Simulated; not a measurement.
# GaP: ε₂ with and without spin–orbit coupling

GaP in the cubic space group F4̄3m; a = 5.451 Å. Both runs use PBE on 8 × 8 × 8 k-points, for independent particles; one adds spin–orbit coupling. The plot shows ε₂.

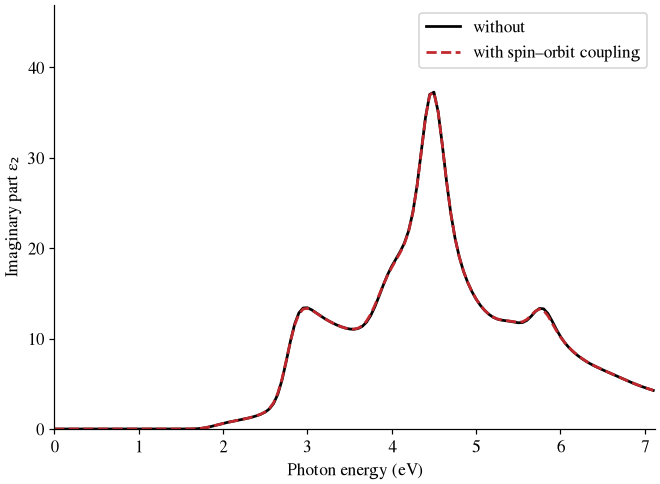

| run | smallest vertical gap (eV) | ε∞ | one peak of ε₂ (eV) |
| --- | --- | --- | --- |
| without | 1.83 | 10.90 | 4.5 |
| with spin–orbit coupling | 1.80 | 10.90 | 4.5 |

The coupling changes the smallest vertical gap by −0.03 eV. In the range drawn the two curves lie at most 1 % of the tallest peak apart. Small bumps can be left over from the k-mesh. Excitons are missing, so measured absorption is stronger near its onset. Local fields are left out. The smallest gap of all, 1.59 eV on the mesh, is indirect; the weak absorption that sets in there needs phonons and is missing here. PBE as a rule gives too small a gap.

Values given without a source come from calculations.

Wall times of the underlying runs (SCF and optical response, GaP, 2 atoms, k-mesh 7×7×7, cutoff 420 eV, dense mesh 8×8×8), all on 4 threads of AMD EPYC 7R13 (Zen 3), shared host:

| level | wall time |
| --- | --- |
| PBE | 3.5 s |
| PBE, spin-orbit | 18 s |
